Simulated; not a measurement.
# BN: what the fields show

Input

```
crystal:
  lattice:
    - [2.49824, 0.0, 0.0]
    - [-1.24912, 2.1635393048, 0.0]
    - [0.0, 0.0, 6.6357]
  atoms:
    - { symbol: "N", position: [0.6666666667, 0.3333333333, 0.25] }
    - { symbol: "N", position: [0.3333333333, 0.6666666667, 0.75] }
    - { symbol: B, position: [0.6666666667, 0.3333333333, 0.75] }
    - { symbol: B, position: [0.3333333333, 0.6666666667, 0.25] }
hamiltonian:
  xc: pbe
  pseudopotentials: { kind: paw }
kpoints:
  mp_grid: { grid: [12, 12, 4] }
scf:
  occupations: { method: gaussian, width: 0.028 }
output:
  forces: true
  stress: true
  eigenvalues: true
  write_density: true
  write_potential: true
  elf: true
  volumetric_format: npy
```

Command:

```sh
dft run input.yaml --threads 2 --pin off --max-ram 5632MiB --backend cpu --events-out ev --progress --plain --runs-dir out
```

Below, planes, directions and counts refer to the conventional cell (a = 2.50 Å, b = 2.50 Å, c = 6.64 Å, α = 90.00°, β = 90.00°, γ = 120.00°).

Space group P6₃/mmc; computed pressure about 5 GPa in this cell.

The calculation used Kohn-Sham DFT of a periodic cell, PBE, built-in PAW.

In a PAW calculation such maps are meaningful between the atoms, not at the nuclei.

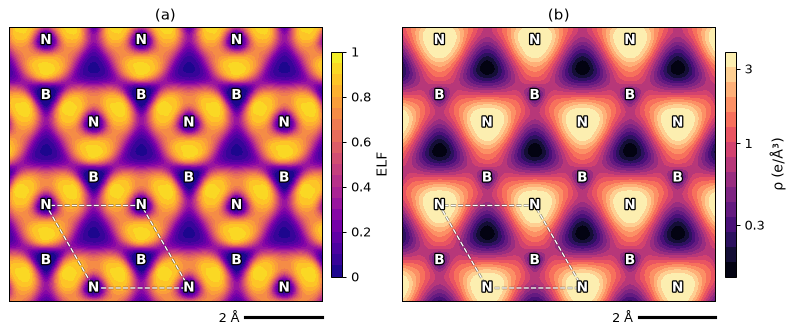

Figure 1. (a) ELF; (b) valence charge density (pseudo) on the (001) plane of the conventional cell.

**What does the map show?**

The plane passes through N and B nuclei. B–N (1.44 Å): the density is about 1.8 e/Å³ at the midpoint; the ELF peaks at about 0.95 between the atoms (a polar covalent bond). Between the atoms the lowest density in this plane is 0.14 e/Å³.

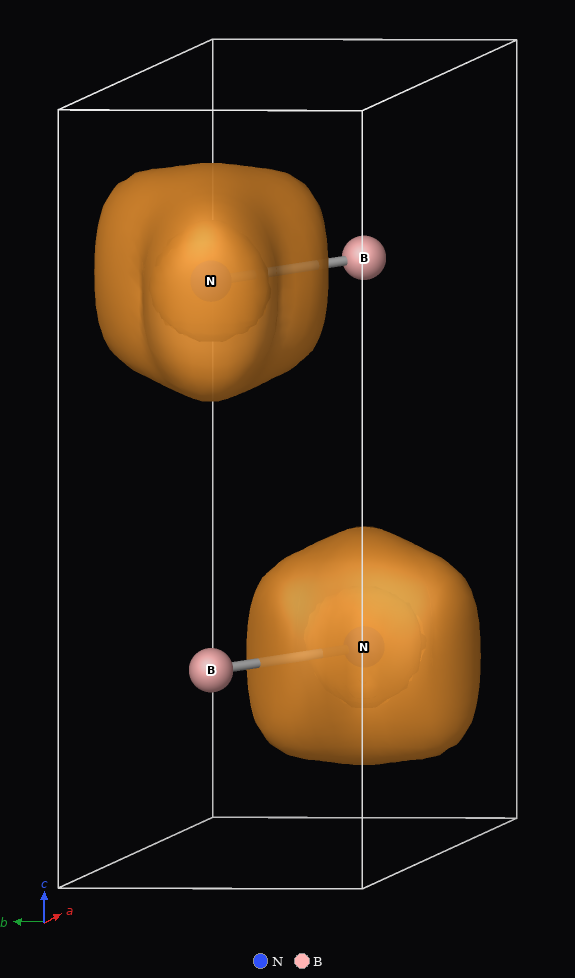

Figure 2. Isosurface of the ELF at 0.7 (orange), seen at an oblique angle. Only the valence region is drawn (cores and ρ < 0.01 e/Å³ removed). Sticks mark near contacts.

**Describe the localisation domains.**

The ELF exceeds this value in two regions on N in which the atom's valence shell and bonds are merged, counted in one cell of 4 atoms. Any copies at cell faces, edges or corners count once.

**Does the calculation make it a metal, or give it a gap?**

It is gapped, with a Kohn–Sham gap of 4.3 eV on the k-point mesh, an upper bound to the gap of this method.

Time and hardware: the PBE single point behind this (4 atoms in its input) needed 3.5 s (wall time) on 2 threads of Intel Xeon at 2.5 GHz (Skylake/Cascade Lake), with a peak memory of 0.33 GiB. The host was shared, so the time is rough. The program was a development build.
